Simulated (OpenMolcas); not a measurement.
# Eu²⁺ among point charges: CASSCF levels and susceptibility

How does a field of 6 point charges split the states of Eu²⁺, and what χT follows?

The numbers are computed with OpenMolcas 26.06 (state-averaged CASSCF, spin-orbit coupling by RASSI with atomic mean-field integrals), except any that are marked as measured or tabulated.

## 1. Starting point

```
Species                           : Eu²⁺ (europium, Z = 63, 61 electrons)
Basis                             : ANO-RCC-VTZP [8s7p5d3f2g1h], 104 functions
Scalar Hamiltonian                : DKH2, point nucleus
Inactive shells                   : 1s 2s 2p 3s 3p 3d 4s 4p 4d 5s 5p
Active space                      : 7 electrons in 7 orbitals (4f)
Some configurations of this space : 4f7
Orbitals                          : optimised for the highest spin of each parity, averaged over all roots
```

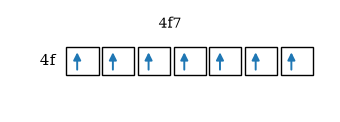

The shells outside the core, filled by Hund's rule for the drawing.

The ion sits among 6 point charges of -1.5 e arranged as a trigonal antiprism (D3d), 2.32 Å from the ion, with a polar angle of 48.2° against the regular 54.74°.

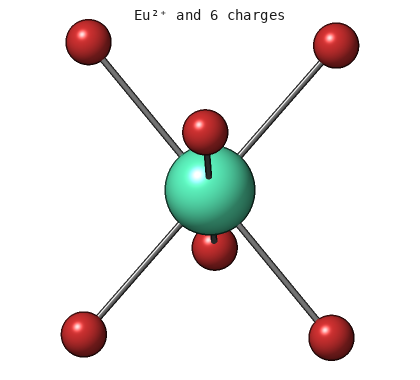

The ion and the point charges (red).

Each step is its own input file, run in one work folder so that later steps find the files of earlier ones. Labels, J, g values, rates, χT and fits are worked out afterwards by a script from the matrices that RASSI stores. The input lists half of the charges; inversion (Group=XYZ) makes the rest.

## 2. One- and two-electron integrals

Contents of a.inp:

```
&GATEWAY
Coord
1

Eu 0.0 0.0 0.0
Basis=ANO-RCC-VTZP
Group=XYZ
NoMove
AngMom=0.0 0.0 0.0
AMFI
XField
3 Angstrom 0
0.000000 1.728622 1.547341 -1.500000
1.497031 -0.864311 1.547341 -1.500000
1.497031 0.864311 -1.547341 -1.500000
&SEWARD
```

The run is started by

```sh
> OMP_NUM_THREADS=1 MOLCAS_MEM=2252 MOLCAS_PROJECT=a pymolcas a.inp > a.log
```

Standard output:

```text
Basis set label: EU.ANO-RCC...8S7P5D3F2G1H.

      Electronic valence basis set:
      ------------------
      Associated Effective Charge  63.000000 au
      Associated Actual Charge     63.000000 au
      Nuclear Model: Point charge

      Shell  nPrim  nBasis  Cartesian Spherical Contaminant
         s      25       8        X
         p      22       7        X
         d      15       5                 X
         f      11       3                 X
         g       4       2                 X
         h       2       1                 X
                  Relativistic Douglas-Kroll-Hess integrals:
                    - DKH order of Hamiltonian: 2
                    - DKH order of Properties : 0
                  Atomic mean-field integrals
```

## 3. Reference wave functions, octets of odd parity, 1 root

Contents of a.inp:

```
&RASSCF
FileOrb=start.orb
Symmetry=2
Spin=8
nActEl=7 0 0
Inactive=15 12
Ras2=0 7
CIRoot=1 1 1
SDav=1
CIMx=300
Iter=120 100
PrWF=0.3
OrbListing=Nothing
MaxOrb=0
>>> COPY $Project.JobIph JOB001
```

start.orb holds the contracted functions of the basis, ordered by shell, or the orbitals of the step before.

Standard output (excerpt; [...] marks lines left out):

```text
[...]
      Number of active orbitals                  7
[...]
      Spin quantum number                      3.5
[...]
      Active orbitals                            0   7
[...]
      Number of CSFs                             1
      Number of root(s) required                 1
[...]
      Convergence after 11 iterations
[...]
      Natural orbitals and occupation numbers for root  1
      sym 2:   1.000000   1.000000   1.000000   1.000000   1.000000   1.000000   1.000000
::    RASSCF root number  1 Total energy: -10838.48732373
```

## 4. CASSCF: sextets of odd parity, 48 roots

Contents of a.inp:

```
&RASSCF
FileOrb=start.orb
Symmetry=2
Spin=6
nActEl=7 0 0
Inactive=15 12
Ras2=0 7
CIRoot=48 48 1
SDav=48
CIMx=300
Iter=120 100
PrWF=0.3
OrbListing=Nothing
MaxOrb=0
CIOnly
>>> COPY $Project.JobIph JOB002
```

The run is started by

```sh
> OMP_NUM_THREADS=1 MOLCAS_MEM=2252 MOLCAS_PROJECT=a pymolcas a.inp > a.log
```

Standard output (excerpt; [...] marks lines left out):

```text
[...]
      Number of active orbitals                  7
[...]
      Spin quantum number                      2.5
[...]
      Active orbitals                            0   7
[...]
      Number of CSFs                            48
      Number of root(s) required                48
[...]
      Natural orbitals and occupation numbers for root  1
      sym 2:   0.979013   0.984952   1.015048   1.003547   1.015047   0.984953   1.017440
      Natural orbitals and occupation numbers for root  2
      sym 2:   1.050184   0.993340   1.016557   0.965204   0.956594   0.968055   1.050066
      Natural orbitals and occupation numbers for root  3
      sym 2:   1.046396   0.966387   0.953565   1.007201   1.006386   0.966869   1.053197
::    RASSCF root number  1 Total energy: -10838.31936702
::    RASSCF root number  2 Total energy: -10838.31890273
::    RASSCF root number  3 Total energy: -10838.31890273
[...]
::    RASSCF root number 27 Total energy: -10838.21685773
::    RASSCF root number 28 Total energy: -10838.21527647
::    RASSCF root number 29 Total energy: -10838.21527647
::    RASSCF root number 30 Total energy: -10838.21351971
```

CIOnly: the orbitals of an earlier block are kept, and only the CI is solved.

## 5. State interaction with spin-orbit coupling

Contents of a.inp:

```
&RASSI
NrOfJobIphs=2 1 21
1
1 2 3 4 5 6 7 8 9 10 11 12 13 14 15 16 17 18 19 20 21
IphNames
JOB001
JOB002
EJob
SpinOrbit
DIPRint=1.0
SOCoupling=1000.0
Subsets=2
Property=9
'ANGMOM' 1 'ANGMOM' 2 'ANGMOM' 3 'MLTPL  1' 1 'MLTPL  1' 2 'MLTPL  1' 3
'AMFI' 1 'AMFI' 2 'AMFI' 3
SOProperty=3
'ANGMOM' 1 'ANGMOM' 2 'ANGMOM' 3
```

The run is started by

```sh
> OMP_NUM_THREADS=1 MOLCAS_MEM=2252 MOLCAS_PROJECT=a pymolcas a.inp > a.log
```

Standard output (excerpt; [...] marks lines left out):

```text
SPIN-FREE ENERGIES:
  (Shifted by EMIN (a.u.) =     -10838.4873237338)
 SF State       Relative EMIN(au)   Rel lowest level(eV)    D:o, cm**(-1)      L_eff
     1             0.0000000000        0.0000000000              0.0000         0.0
     2             0.1679567115        4.5703349489          36862.2373         1.0
     3             0.1684210055        4.5829690314          36964.1381         1.0
     4             0.1684210060        4.5829690472          36964.1382         1.0
     5             0.1790588258        4.8724388701          39298.8698         6.0
     6             0.1790609049        4.8724954444          39299.3261         6.0
     7             0.1794458086        4.8829692077          39383.8027         6.0
     8             0.1794458086        4.8829692077          39383.8027         6.0
     9             0.1800047804        4.8981796058          39506.4828         6.0
    10             0.1800047804        4.8981796058          39506.4828         6.0
[...]
Eigenvalues of complex Hamiltonian:
   -----------------------------------
  (Shifted by EMIN (a.u.) =     -10838.4873237338)
 SO State       Relative EMIN(au)   Rel lowest level(eV)    D:o, cm**(-1)     J-value
     1            -0.0029527721        0.0000000000              0.0000         1.4
     2            -0.0029527721        0.0000000000              0.0000         1.4
     3            -0.0029435276        0.0002515554              2.0289         2.6
     4            -0.0029435276        0.0002515554              2.0289         2.6
     5            -0.0029373139        0.0004206392              3.3927         3.2
     6            -0.0029373139        0.0004206392              3.3927         3.2
     7            -0.0029341914        0.0005056060              4.0780         3.5
     8            -0.0029341914        0.0005056060              4.0780         3.5
     9             0.1636495871        4.5334811458          36564.9914         1.2
    10             0.1636495871        4.5334811458          36564.9914         1.2
    11             0.1642733303        4.5504540634          36701.8872         1.9
[...]
```

Time for these steps: 41 s (1 thread of Arm Neoverse V2, shared host).

States without spin-orbit coupling:

```csv
state,degeneracy,E (cm-1),free-ion L (%)
8A1,1,0,S (100)
6A2,1,36862,P (100)
6E,2,36964,P (99)
6A1,1,39299,I (100)
6A2,1,39299,I (100)
6E,2,39384,I (100)
6E,2,39506,I (100)
6A1,1,39571,I (100)
6A2,1,39618,I (100)
6E,2,39657,I (100)
6E,2,39698,I (100)
6A1,1,39713,I (100)
6A1,1,44140,D (100)
6E,2,44322,D (99)
6E,2,44554,D (100)
```

With spin-orbit coupling:

```json
{"E (cm-1)": "0.0", "Degeneracy": "2", "Label": "E1/2", "2S+1": "8", "J": "3.50", "abs mJ (%)": "7/2 (100)", "g": "0.00 0.00 13.98"}
{"E (cm-1)": "2.0", "Degeneracy": "2", "Label": "E1/2", "2S+1": "8", "J": "3.50", "abs mJ (%)": "5/2 (100)", "g": "0.00 0.00 9.99"}
{"E (cm-1)": "3.4", "Degeneracy": "2", "Label": "E3/2", "2S+1": "8", "J": "3.50", "abs mJ (%)": "3/2 (100)", "g": "0.00 0.00 5.99"}
{"E (cm-1)": "4.1", "Degeneracy": "2", "Label": "E1/2", "2S+1": "8", "J": "3.50", "abs mJ (%)": "1/2 (100)", "g": "2.00 7.99 7.99"}
{"E (cm-1)": "36565", "Degeneracy": "2", "Label": "E1/2", "2S+1": "6", "J": "2.52", "abs mJ (%)": "5/2 (100)", "g": "0.01 0.01 9.10"}
{"E (cm-1)": "36702", "Degeneracy": "2", "Label": "E3/2", "2S+1": "6", "J": "2.36", "abs mJ (%)": "3/2 (100)", "g": "0.00 0.00 4.85"}
{"E (cm-1)": "36877", "Degeneracy": "2", "Label": "E1/2", "2S+1": "6", "J": "2.30", "abs mJ (%)": "1/2 (100)", "g": "0.82 2.00 2.00"}
{"E (cm-1)": "37004", "Degeneracy": "2", "Label": "E1/2", "2S+1": "6", "J": "3.48", "abs mJ (%)": "7/2 (98)", "g": "0.06 0.06 11.79"}
{"E (cm-1)": "37088", "Degeneracy": "2", "Label": "E1/2", "2S+1": "6", "J": "2.07", "abs mJ (%)": "1/2 (98)", "g": "1.31 1.31 3.23"}
{"E (cm-1)": "37285", "Degeneracy": "2", "Label": "E3/2", "2S+1": "6", "J": "2.51", "abs mJ (%)": "3/2 (100)", "g": "0.00 0.00 6.35"}
{"E (cm-1)": "37289", "Degeneracy": "2", "Label": "E1/2", "2S+1": "6", "J": "3.49", "abs mJ (%)": "5/2 (100)", "g": "0.01 0.01 8.77"}
{"E (cm-1)": "37579", "Degeneracy": "2", "Label": "E3/2", "2S+1": "6", "J": "2.95", "abs mJ (%)": "3/2 (100)", "g": "0.00 0.00 6.65"}
{"E (cm-1)": "37615", "Degeneracy": "2", "Label": "E1/2", "2S+1": "6", "J": "3.36", "abs mJ (%)": "1/2 (100)", "g": "2.06 6.63 6.63"}
{"E (cm-1)": "39880", "Degeneracy": "2", "Label": "E1/2", "2S+1": "6", "J": "6.53", "abs mJ (%)": "13/2 (98)", "g": "0.23 0.23 14.74"}
{"E (cm-1)": "39885", "Degeneracy": "2", "Label": "E1/2", "2S+1": "6", "J": "5.60", "abs mJ (%)": "11/2 (98)", "g": "0.22 0.22 10.62"}
{"E (cm-1)": "39888", "Degeneracy": "2", "Label": "E3/2", "2S+1": "6", "J": "7.47", "abs mJ (%)": "15/2 (97)", "g": "0.00 0.00 18.62"}
{"E (cm-1)": "39898", "Degeneracy": "2", "Label": "E3/2", "2S+1": "6", "J": "4.72", "abs mJ (%)": "9/2 (97)", "g": "0.00 0.00 6.67"}
{"E (cm-1)": "39917", "Degeneracy": "2", "Label": "E1/2", "2S+1": "6", "J": "3.64", "abs mJ (%)": "7/2 (98)", "g": "0.01 0.01 2.24"}
{"E (cm-1)": "39948", "Degeneracy": "2", "Label": "E1/2", "2S+1": "6", "J": "8.49", "abs mJ (%)": "17/2 (99)", "g": "0.00 0.00 21.93"}
{"E (cm-1)": "40015", "Degeneracy": "2", "Label": "E3/2", "2S+1": "6", "J": "8.45", "abs mJ (%)": "15/2 (97)", "g": "0.00 0.00 18.87"}
{"E (cm-1)": "40028", "Degeneracy": "2", "Label": "E1/2", "2S+1": "6", "J": "7.50", "abs mJ (%)": "13/2 (95)", "g": "0.06 0.06 15.54"}
{"E (cm-1)": "40044", "Degeneracy": "2", "Label": "E1/2", "2S+1": "6", "J": "6.69", "abs mJ (%)": "11/2 (94)", "g": "0.08 0.08 11.70"}
{"E (cm-1)": "40059", "Degeneracy": "2", "Label": "E3/2", "2S+1": "6", "J": "5.89", "abs mJ (%)": "9/2 (92)", "g": "0.00 0.00 7.78"}
{"E (cm-1)": "40074", "Degeneracy": "2", "Label": "E1/2", "2S+1": "6", "J": "5.03", "abs mJ (%)": "7/2 (91)", "g": "0.06 0.06 3.74"}
```

Principal g values are given for doublets only; a zero marks a field direction without first-order Zeeman splitting.

Powder χT (cm³ K/mol): 7.57 at 2 K, 7.81 at 5 K, 7.84 at 10 K, 7.85 at 20 K, 7.86 at 50 K, 7.86 at 100 K, 7.86 at 150 K, 7.86 at 200 K, 7.86 at 250 K, 7.86 at 300 K.

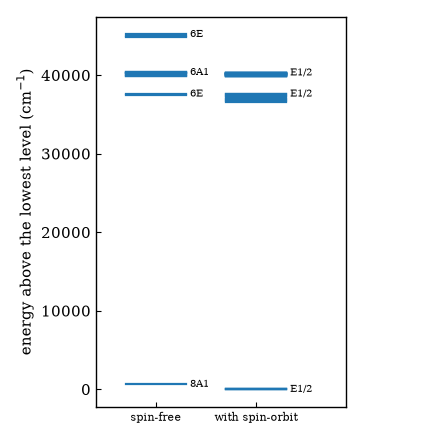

The states in the field without (left) and with (right) spin-orbit coupling.

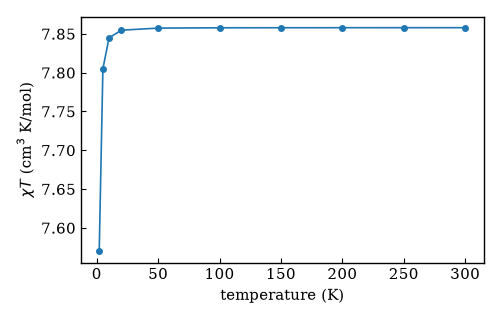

χT against temperature.

Stevens parameters of the J = 7/2 multiplet, 4 cm⁻¹ wide (cm⁻¹): B20 = -1.132e-01, B40 = 7.972e-06, B60 = -2.083e-09, B66 = 5.001e-09.

Orbitals of the lowest block (energies include the constant potential of the surroundings):

```csv
shell,space,energy (hartree),mean occupation,⟨r²⟩ (bohr²)
1s,inactive,-1788.0727,2.000,0.000645
2s,inactive,-296.7570,2.000,0.0106
2p,inactive,-264.5836,6.000,0.00853
3s,inactive,-65.8776,2.000,0.0706
3p,inactive,-55.5910,6.000,0.0707
3d,inactive,-41.5639,10.000,0.0598
4s,inactive,-12.6226,2.000,0.363
4p,inactive,-9.1317,6.000,0.409
4d,inactive,-4.0961,10.000,0.502
4f,RAS2,,7.000,1.04
5s,inactive,-0.4401,2.000,2.25
5p,inactive,0.4842,6.000,3.07
```

## 6. Summary of results

```
                 quantity                               value
                   method                              CASSCF
   spin-free ground state     8A1, 1-fold in its orbital part
             lowest level  2-fold E1/2, g = 0.00, 0.00, 13.98
               next level                            2.0 cm⁻¹
              χT at 300 K                      7.86 cm³ K/mol
effective moment at 300 K                             7.93 μB
```

**Reading.** The spin-free ground state (8A1) comes to 100 % from free-ion S terms and keeps the highest spin of the shell. The sextets rest on orbitals optimised for another spin in at least one step, which raises them against the optimised states. Not all states of the active space went into the spin-orbit step. Terms of lower spin are left out of the spin-orbit mixing, so the small splitting that they give the half-filled shell's ground term is missing or unsound. High states of lower spin are left out of the spin-orbit mixing, and CASSCF puts spin-flip levels too high. This is an electrostatic model: the charges have no orbitals.
